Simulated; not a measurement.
# Bands by layer and vacuum level of the (110) face of NaBi (8-atom slab), part 3 of 3

Wanted: the bands by layer, the work function or ionisation potential, and valence spectra of the (110) face of NaBi (8-atom slab). Spin–orbit coupling is left out of the bands unless a step names it.

DFT, LDA, plane-wave PAW, default files, scalar-relativistic.

So far, work function, upper face (eV): step 3 (relaxation) 3.40; step 4 (layer-resolved bands, DOS and potential) 3.34.

**5. Before relaxation**

The unrelaxed cell shows how much of the result comes from relaxation.

input.yaml

```yaml
crystal:
  lattice:
    - [4.86713862, 0.0, 0.0]
    - [0.0, 4.815685142, 0.0]
    - [0.0, 0.0, 23.2235277131]
  atoms:
    - { symbol: Na, position: [0.5, 0.5, 0.655521758] }
    - { symbol: Bi, position: [1.0, 0.0, 0.655521758] }
    - { symbol: Na, position: [0.5, 0.0, 0.551840586] }
    - { symbol: Bi, position: [1.0, 0.5, 0.551840586] }
    - { symbol: Na, position: [0.5, 0.5, 0.448159414] }
    - { symbol: Bi, position: [1.0, 0.0, 0.448159414] }
    - { symbol: Na, position: [0.5, 0.0, 0.344478242] }
    - { symbol: Bi, position: [1.0, 0.5, 0.344478242] }
kpoints:
  mp_grid: { grid: [8, 8, 1] }
scf:
  occupations: { method: fermi_dirac, width: 0.05 }
  n_extra_bands: 14
hamiltonian:
  xc: lda
  pseudopotentials: { kind: paw }
output:
  forces: true
  write_potential: true
  volumetric_format: []
  efg: { contact_densities: true }
  dos:
    projected: true
    de: 0.05
    e_range: [-30, 12]
    method: { smearing: { sigma: 0.15, scheme: gaussian } }
  eigenstates:
    kpoints:
      - [0.5, 0.0, 0.0]
      - [0.45833333, 0.0, 0.0]
      - [0.41666667, 0.0, 0.0]
      - [0.375, 0.0, 0.0]
      - [0.33333333, 0.0, 0.0]
      - [0.29166667, 0.0, 0.0]
      # [... 40 more points ...]
      - [0.5, 0.08333333, 0.0]
      - [0.5, 0.04166667, 0.0]
    e_range: [-8.0, 4.0]
    unfold:
      supercell_matrix: [[1, 0, 0], [0, 1, 0], [0, 0, 1]]
      layers: { axis: 3, edges: [0.172239, 0.422669, 0.577331, 0.57819, 0.82776] }
```

On the command line:

```bash
> dft run input.yaml --threads 4 --pin off --max-ram 12288MiB --backend cpu --events-out ev --progress --plain --runs-dir out
```

Numbers of over 12 decimals in the logs are rounded to 6 here.

The program printed:

```text
[...]
Crystal: 8 atoms, lattice volume = 544.327 Å³
Basis set: ecut = 420 eV, 10609 PW (Γ)
Bands: 62, of which v1, the nominal top of the filled ones, is band 48 counted from 1 (47 counted from 0)
Symmetry: 8 space group operations
[...]
k-points: 25 of 64
[...]
SCF iter   1: F=—  HF=-54211.032974 eV  |F-HF|=—  |Δ(HF+E_count)|=         —  Δρ=3.69e-3  dr2=6.44e-2  ethr=1.77e-3  ⟨swp⟩=8.5  Hψ=6820  notcnv=0  defer=67
[...]
SCF iter   7: F=-54211.007911 eV  HF=-54211.007911 eV  |F-HF|=2.63e-8  |Δ(HF+E_count)|=   9.10e-8  Δρ=2.65e-6  dr2=8.85e-8  ethr=1.04e-10  ⟨swp⟩=19.6  Hψ=14163  notcnv=0
SCF 1 converged in 7 iterations: F = -54211.007911 eV  dr2 = 8.85e-8
[...]
SCF converged after 7 iterations
Free energy (F): -54211.007911 eV
[...]
Internal energy: -54210.975461 eV  (E = F + TS)
E sigma→0 (E₀):  -54210.991686 eV
Entropy (-TS):   -0.032450 eV (-4.056 meV/atom)
Fermi energy:    0.848392 eV
[...]
--- Forces (eV/Å), atoms counted from 1 ---
  atom   1  Na     0.00000000     0.00000000     0.09485517
  atom   2  Bi     0.00000000     0.00000000    -0.97816608
  atom   3  Na     0.00000000     0.00000000     0.09338133
  atom   4  Bi     0.00000000     0.00000000     0.73593788
  atom   5  Na     0.00000000     0.00000000    -0.09338133
  atom   6  Bi     0.00000000     0.00000000    -0.73593788
  atom   7  Na     0.00000000     0.00000000    -0.09485517
  atom   8  Bi     0.00000000     0.00000000     0.97816608
  max |Σ_I F_I| component: 0.00e0 eV/Å
[...]
atom   1  Na V_zz =    +0.648060   η = 0.0112   by run symmetry: allowed
            electrostatic potential = -971.543370 V   contact ρ = 5837.452188 e/Å³
  atom   2  Bi V_zz =   -70.875858   η = 0.0729   by run symmetry: allowed
            electrostatic potential = -17819.659020 V   contact ρ = 17837408.798504 e/Å³
  atom   3  Na V_zz =    -0.257691   η = 0.7557   by run symmetry: allowed
            electrostatic potential = -971.757943 V   contact ρ = 5837.529037 e/Å³
  atom   4  Bi V_zz =   -75.228026   η = 0.0563   by run symmetry: allowed
            electrostatic potential = -17819.525015 V   contact ρ = 17837445.215638 e/Å³
  atom   5  Na V_zz =    -0.257691   η = 0.7557   by run symmetry: allowed
            electrostatic potential = -971.757943 V   contact ρ = 5837.529037 e/Å³
  atom   6  Bi V_zz =   -75.228026   η = 0.0563   by run symmetry: allowed
            electrostatic potential = -17819.525015 V   contact ρ = 17837445.215638 e/Å³
  atom   7  Na V_zz =    +0.648060   η = 0.0112   by run symmetry: allowed
            electrostatic potential = -971.543370 V   contact ρ = 5837.452188 e/Å³
  atom   8  Bi V_zz =   -70.875858   η = 0.0729   by run symmetry: allowed
            electrostatic potential = -17819.659020 V   contact ρ = 17837408.798504 e/Å³
--- Band table (eV; the first three rows and the last of 25) ---
  k-point 0: bands = [... 44 lower, -0.2718, 0.0018, 0.3141, 1.0964, 1.2245, 1.4887, 1.5569, 2.0297, ... 10 higher]
  k-point 1: bands = [... 44 lower, -0.4423, 0.0628, 0.6146, 1.0043, 1.1002, 1.6397, 1.9047, 2.3570, ... 10 higher]
  k-point 2: bands = [... 44 lower, -0.5202, 0.2326, 0.7170, 1.0874, 1.0911, 1.5457, 2.2512, 2.7175, ... 10 higher]
  k-point 24: bands = [... 44 lower, -0.9400, -0.9400, -0.8951, -0.8951, 1.3533, 1.3533, 2.6298, 2.6298, ... 10 higher]
```

It took 22 s on 4 threads of Intel Xeon Platinum 8488C (Sapphire Rapids), shared host; peak memory 1.7 GiB.

This step gave:

* free energy: -54211.0079 eV
* energy at zero smearing: -54210.9917 eV
* smearing term TS: 0.03245 eV
* Fermi energy: 0.8484 eV
* share of occupied states in no projected shell: 0.0027 of the occupied states in the window
* DOS at the Fermi level: 4.277 states/eV/cell
* work function, upper face: 3.854 eV
* work function, lower face: 3.854 eV

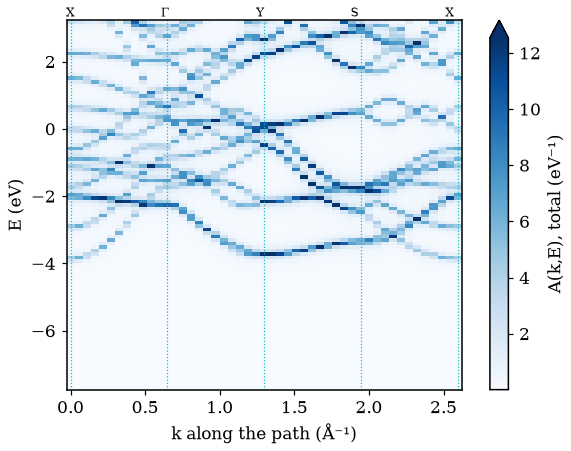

A(k,E), total over k along the path and E. Zero: Fermi level.

Peaks of A(k,E) at the labelled points: for each region the eleven nearest the zero at most, each over 6 % of that point's highest, and the highest may be left out; weight and spread sum the levels within three half widths or 0.3 eV, so near peaks share levels. Peaks of the spectral function, the first 40 of 104 rows:

```tsv
point	weight on	E (eV)	A (1/eV)	weight near the peak	rms spread of levels (eV)
X	total	-2.92	6.447	1	0
X	total	-2	12.85	2	0.001
X	total	-1.7	6.83	3	0.14
X	total	-1.14	6.603	2	0.133
X	total	-0.88	6.86	3	0.225
X	total	-0.6	6.7	2	0.142
X	total	0	6.342	1	0
X	total	0.64	6.231	1	0
X	total	1.5	6.408	1	0
X	total	2.24	6.439	1	0
X	top	-2.92	2.494	0.388	0
X	top	-2	3.152	0.485	0.001
X	top	-1.7	2.527	0.863	0.147
X	top	-1.14	2.313	0.741	0.133
X	top	-0.88	2.639	0.995	0.212
X	top	-0.6	1.742	0.644	0.139
X	top	0	2.546	0.403	0
X	top	0.64	2.321	0.373	0
X	top	1.5	2.245	0.351	0
X	top	2.24	1.527	0.236	0
X	middle	-2.92	1.43	0.219	0
X	middle	-2	6.48	1.019	0.001
X	middle	-1.7	1.769	1.263	0.117
X	middle	-1.14	1.955	0.511	0.132
X	middle	-0.88	1.552	0.998	0.239
X	middle	-0.6	3.18	0.702	0.131
X	middle	0	1.219	0.188	0
X	middle	0.64	1.584	0.254	0
X	middle	1.5	1.896	0.295	0
X	middle	2.24	3.348	0.523	0
Γ	total	-1.7	7.042	2	0.089
Γ	total	-1.52	7.015	2	0.089
Γ	total	-1.12	6.822	2	0.137
Γ	total	-0.84	6.742	2	0.137
Γ	total	-0.54	6.617	1	0
Γ	total	0.26	7.301	2	0.064
Γ	total	0.38	7.59	3	0.163
Γ	total	0.66	9.189	3	0.143
Γ	total	0.7	9.162	2	0.034
Γ	total	1.18	6.604	1	0
```

Maxima picked by a test of local sharpness, so broad peaks and shoulders can be missing; peaks within 0.45 eV of a curve's cut are left out. Valence peaks, by row:

```tsv
photon energy (eV)	binding energy (eV)	height (% of the maximum within 13 eV)	main shell	its share (%)
21.2	10.1	13.45	Bi 6s	82.32
21.2	3.1	44.61	Bi 6p	98.48
21.2	2.15	68.74	Bi 6p	98.37
21.2	1.45	100	Bi 6p	99.05
21.2	0.2	55.85	Bi 6p	98.74
40.8	22.35	1488	Bi 5d	99.01
40.8	3.1	42.75	Bi 6p	93.15
40.8	2.15	66.87	Bi 6p	94.73
40.8	1.45	100	Bi 6p	96.92
40.8	0.2	56.66	Bi 6p	95.39
150	24.45	8486	Na 2p	96.9
150	22.45	3878	Bi 5d	78.08
150	10.1	100	Bi 6s	70.61
150	2.15	55.14	Bi 6p	54.59
150	1.45	66.66	Bi 6p	67.19
150	0.2	43.17	Bi 6p	57.8
1487	22.35	2919	Bi 5d	99.54
1487	10.1	89.11	Bi 6s	88.04
1487	3.1	48.2	Bi 6p	85.55
1487	2.15	72.3	Bi 6p	87.22
1487	1.45	100	Bi 6p	91.58
1487	0.2	57.39	Bi 6p	88.81
8048	22.35	1077	Bi 5d	99.94
8048	10.1	95.03	Bi 6s	94.48
8048	3.1	46.62	Bi 6p	91.31
8048	2.15	71.23	Bi 6p	91.25
8048	1.45	100	Bi 6p	94.17
8048	0.2	56.64	Bi 6p	92.53
```

The planar mean, electrostatic potential oscillates, so the rows of the table below give means over windows of 2.5 Å about each position, cut where the curve ends. Its maxima inside the range that stand out by 2 % of the span (Å: eV): 9.1: 0.774, 11.6: 0.555, 14.1: 0.774. Its minima: 8.0: -10.8, 10.5: -10.9, 12.8: -10.9, 15.2: -10.8.

From the Fermi level. Table of planar mean, electrostatic potential by z; means over each step:

```tsv
z (Å)	planar mean, electrostatic potential (eV)
0.0	3.85
2.5	3.85
5.0	3.76
7.5	-3.41
10.0	-4.29
12.5	-4.34
15.0	-4.09
17.5	3.37
20.0	3.85
22.5	3.85
```

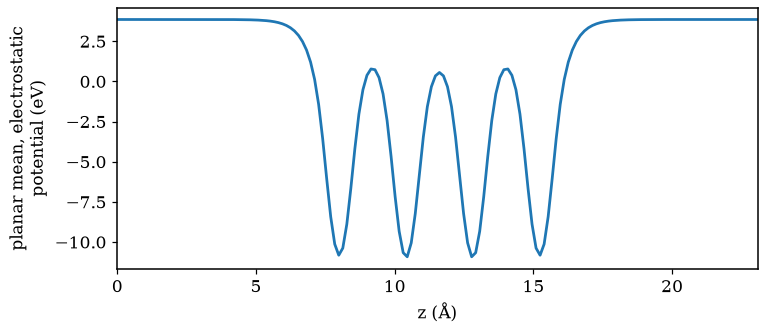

Planar mean, electrostatic potential, plotted against z.

Spectra as before, but with a recipe of its own (widths, and in some runs the light), which changes peak heights and what is resolved: Gaussian 0.1 eV, Lorentzian 0.1 eV plus 0.05 times the binding energy, linear light, analyser at 0°, emission 0° from the normal, Fermi edge at 20 K; some photon energies differ too.

Levels are drawn here with a half width of 0.05 eV, so heights of A(k,E) don't compare between steps with other widths.

Side by side:

```tsv
quantity	this run	base run	difference
work function, upper face (eV)	3.8538	3.3355	0.518
work function, lower face (eV)	3.8538	3.3355	0.518
DOS at the Fermi level (states/eV/cell)	4.2765	3.6478	0.629
```

The two runs differ clearly in the work function, upper face: 3.85 eV against 3.34 eV.

**6. Other settings**

This step: DFT, LDA, plane-wave PAW, default files, scalar-relativistic; changed: scf.eigensolver.kind = "davidson", basis.precision = "f64", kpoints.mp_grid.grid = [10, 10, 1], scf.convergence.dr2_threshold = 1e-05.

Other settings are tried.

input.yaml

```yaml
crystal:
  lattice:
    - [4.86713862, 0.0, 0.0]
    - [0.0, 4.815685142, 0.0]
    - [0.0, 0.0, 23.2235277131]
  atoms:
    - { symbol: Na, position: [0.5, 0.5, 0.6564933757] }
    - { symbol: Bi, position: [1.0, 0.0, 0.6396734485] }
    - { symbol: Na, position: [0.5, 0.0, 0.551840586] }
    - { symbol: Bi, position: [1.0, 0.5, 0.551840586] }
    - { symbol: Na, position: [0.5, 0.5, 0.448159414] }
    - { symbol: Bi, position: [1.0, 0.0, 0.448159414] }
    - { symbol: Na, position: [0.5, 0.0, 0.3435066243] }
    - { symbol: Bi, position: [1.0, 0.5, 0.3603265515] }
kpoints:
  mp_grid: { grid: [10, 10, 1] }
scf:
  occupations: { method: fermi_dirac, width: 0.05 }
  n_extra_bands: 14
  eigensolver: { kind: davidson }
  convergence: { dr2_threshold: 1.0e-05 }
hamiltonian:
  xc: lda
  pseudopotentials: { kind: paw }
output:
  forces: true
  write_potential: true
  volumetric_format: []
  dos:
    projected: true
    de: 0.05
    e_range: [-30, 12]
    method: { smearing: { sigma: 0.15, scheme: gaussian } }
basis:
  precision: f64
```

The program printed:

```text
Warning: scf.convergence.dr2_threshold = 1e-5 eV is looser than this run's default, which is 1e-7 eV or tighter. The error in the forces grows as the threshold's square root, so leave the key out unless less accurate forces are enough
[...]
Crystal: 8 atoms, lattice volume = 544.327 Å³
Basis set: ecut = 420 eV, 10609 PW (Γ)
Bands: 62, of which v1, the nominal top of the filled ones, is band 48 counted from 1 (47 counted from 0)
Symmetry: 8 space group operations
[...]
k-points: 36 of 100
[...]
SCF iter   1: F=—  HF=-54211.456407 eV  |F-HF|=—  |Δ(HF+E_count)|=         —  Δρ=3.94e-3  dr2=9.45e-2  ethr=1.77e-3  ⟨swp⟩=17.4  Hψ=11069  notcnv=3
[...]
SCF iter   6: F=-54211.426753 eV  HF=-54211.426753 eV  |F-HF|=1.53e-7  |Δ(HF+E_count)|=   7.60e-7  Δρ=1.03e-5  dr2=1.12e-6  ethr=8.17e-9  ⟨swp⟩=3.9  Hψ=5756  notcnv=0  defer=4
the search or the solves at the SCF's close seem to have found levels that the self-consistency loop had missed (the run counts 1). By its estimate they hold under 1e-12 electrons; where the run keeps them, the occupations were computed again with them
SCF 1 converged in 6 iterations: F = -54211.426753 eV  dr2 = 1.12e-6
  Residual-converged pass: ⟨swp⟩=9.1  Hψ=12878  notcnv=0  max |occ|·‖R‖ = 9.6e-9 eV (tolerance 1.0e-8 eV)  dr2=1.15e-6  dr2_onsite=3.06e-8  max |Δocc| = 7.7e-9
[...]
SCF converged after 6 iterations
Free energy (F): -54211.426753 eV
[...]
Internal energy: -54211.393950 eV  (E = F + TS)
E sigma→0 (E₀):  -54211.410352 eV
Entropy (-TS):   -0.032803 eV (-4.100 meV/atom)
Fermi energy:    1.188963 eV
[...]
--- Forces (eV/Å), atoms counted from 1 ---
  atom   1  Na     0.00000000     0.00000000    -0.01074496
  atom   2  Bi     0.00000000     0.00000000    -0.12348412
  atom   3  Na     0.00000000     0.00000000    -0.09813843
  atom   4  Bi     0.00000000     0.00000000     0.40935406
  atom   5  Na     0.00000000     0.00000000     0.09813843
  atom   6  Bi     0.00000000     0.00000000    -0.40935406
  atom   7  Na     0.00000000     0.00000000     0.01074496
  atom   8  Bi     0.00000000     0.00000000     0.12348412
  max |Σ_I F_I| component: 5.55e-17 eV/Å
--- Band table (eV; the first three rows and the last of 36) ---
  k-point 0: bands = [... 44 lower, -0.4431, -0.1438, 0.2044, 1.4857, 1.5300, 1.6807, 1.7736, 2.5284, ... 10 higher]
  k-point 1: bands = [... 44 lower, -0.2738, -0.0972, 0.8339, 0.8663, 1.4731, 1.6867, 2.4055, 2.5012, ... 10 higher]
  k-point 2: bands = [... 44 lower, -0.3870, 0.0390, 1.1179, 1.3903, 1.4234, 2.0567, 2.0624, 2.6650, ... 10 higher]
  k-point 35: bands = [... 44 lower, -0.8993, -0.8993, -0.7516, -0.7516, 2.2004, 2.2004, 2.8293, 2.8293, ... 10 higher]
```

The job ended after 21 s (4 threads; peak memory 1.4 GiB; 80 s of CPU time).

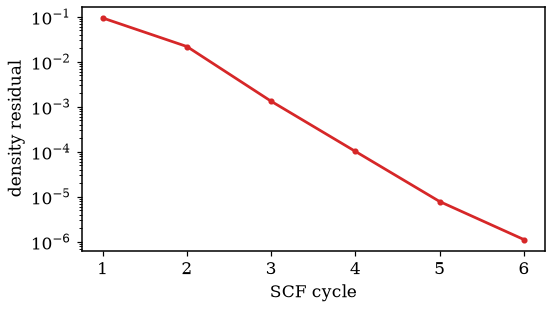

Residual by cycle in this run.

The setting was moved on purpose (scf.eigensolver.kind = "davidson", basis.precision = "f64", kpoints.mp_grid.grid = [10, 10, 1] and scf.convergence.dr2_threshold = 1e-05), yet the run converged, and its energy lies within 1 meV an atom of the base run's, at the same geometry.

The two runs compared:

```tsv
quantity	this run	sound run	difference
free energy (eV)	-54211.43	-54211.43	0.00760
energy at zero smearing (eV)	-54211.41	-54211.42	0.00919
smearing term TS (eV)	0.032803	0.029610	0.00319
Fermi energy (eV)	1.1890	1.2466	-0.0576
gap by band count (eV)	-0.75510	-0.76528	0.0102
DOS at the Fermi level (states/eV/cell)	3.931	3.6478	0.283
work function, upper face (eV)	3.3996	3.3355	0.0641
work function, lower face (eV)	3.3996	3.3355	0.0641
```

The two runs differ clearly in the work function, upper face: 3.40 eV against 3.34 eV.

**7. Outcome**

```
work function          : 3.34 eV
states held at the top : 2.83 eV at X (46 % on each face)
```

**Reading.** The Fermi level of the (110) face of NaBi (8-atom slab) lies 3.34 eV below the vacuum. 1 level of weight over 0.3 between −3.0 and 3.0 eV at the labelled points keeps to the outer layers (over 36 % in the top region, under 6 % in the middle), as surface states do (in so thin a slab a quantum-well level with a node in the middle can look the same); it lies at 2.83 eV (X), an empty state that only inverse or two-photon photoemission would see. At 21.2 eV the valence spectrum has its highest listed peak within 10.8 eV at 1.6 eV (Bi 6p). At 1486.7 eV the valence spectrum has its highest listed peaks within 13 eV at 1.6 eV (Bi 6p), 10.2 eV (Bi 6s) and 11.2 eV (Bi 6s), and the deeper Bi 5d line at 22.6 eV is higher still (without the spin–orbit splitting that a measurement shows). The shell named is the one with most of the intensity, cross sections included, not always the one with most states there. With the starting positions, the work function moves from 3.34 to 3.85 eV. The structure comes from a computed Materials Project entry, not from a measurement. Semilocal functionals put filled localised shells such as Bi 5d too near the top of the filled states. Small or evenly spaced maxima in the DOS and spectra can be ripples of the k-mesh or the slab's few quantum-well levels. Spin–orbit coupling is left out, which matters for the heavy atoms here. The slab's own atoms span 7.3 Å, so bulk bands appear as a few quantum-well levels, and states of the two faces can mix.

[Logs are printed without paths, hosts, clocks, repeated set-up lines and the standing remarks that a program may print on its own settings, such as how far it seeks lower states.]

[Hosts, paths, dates, database ids (printed as entryN), source tags and the programs' standing remarks are cut or masked in the printed files.]

[Maps of the electrostatic potential energy from the program leave out the sawtooth potential of an applied field or a dipole correction, so their vacuum need not be flat; work functions include it.]
